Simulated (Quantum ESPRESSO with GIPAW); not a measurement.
# ¹⁹F powder pattern of BaScO₂F at rest

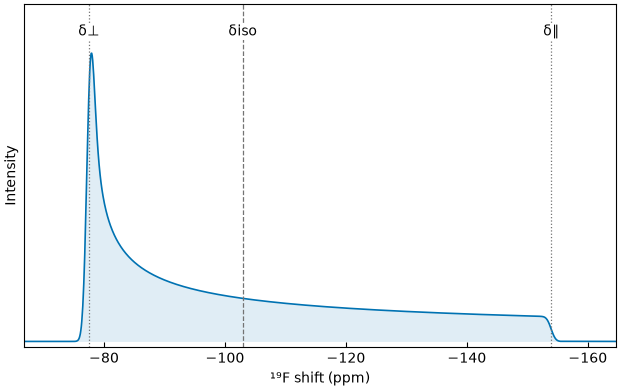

BaScO₂F, tetragonal, space group P4/mmm (No. 123). GIPAW with PBEsol, as programmed for Quantum ESPRESSO, gave the shielding tensors, with the atoms as given. Shifts (zero: CFCl₃) follow from the shieldings by a line fitted to 5 measured values of other solids, which scatter about it by 5.3 ppm. The plot shows what the F site would give in a powder that doesn't spin, from the shielding tensor alone; couplings to other nuclei are left out, and 1.4 ppm of broadening is added. The tensor is scaled by the slope of the line, as the shift is.

Each F atom has two Sc and four Ba at 2.11 to 2.97 Å. Two of the three principal shifts coincide, so the pattern has one high edge at δ⊥ = −77.5 ppm, where the field lies across the unique axis, and runs out at δ∥ = −153.9 ppm, where it lies along it. Far more crystallites have the axis across the field than along it, which is why the edge at δ⊥ is the high one. The span is 76.4 ppm and the skew 1.00; the mean of the three, −103.0 ppm, is where the line stands under fast magic-angle spinning. Whether BaScO₂F takes this structure at room conditions isn't tested here.

Unless a measurement is named, the values are calculated.

Wall times in the study that this comes from, which may hold more runs than are used here (PBEsol, BaScO2F, 5 atoms, k-mesh 5×5×5, cutoff 60 Ry), all on 4 MPI ranks of Arm Neoverse V1, shared host:

| program | run | wall time |
| --- | --- | --- |
| Quantum ESPRESSO | SCF | 52 s |
| Quantum ESPRESSO's gipaw.x | NMR shieldings | 4 min |

Each time is that of one step. Some steps read the files of earlier runs, which need not all be listed here.

[This study's Quantum ESPRESSO runs used a patched development version (8.0dev).]
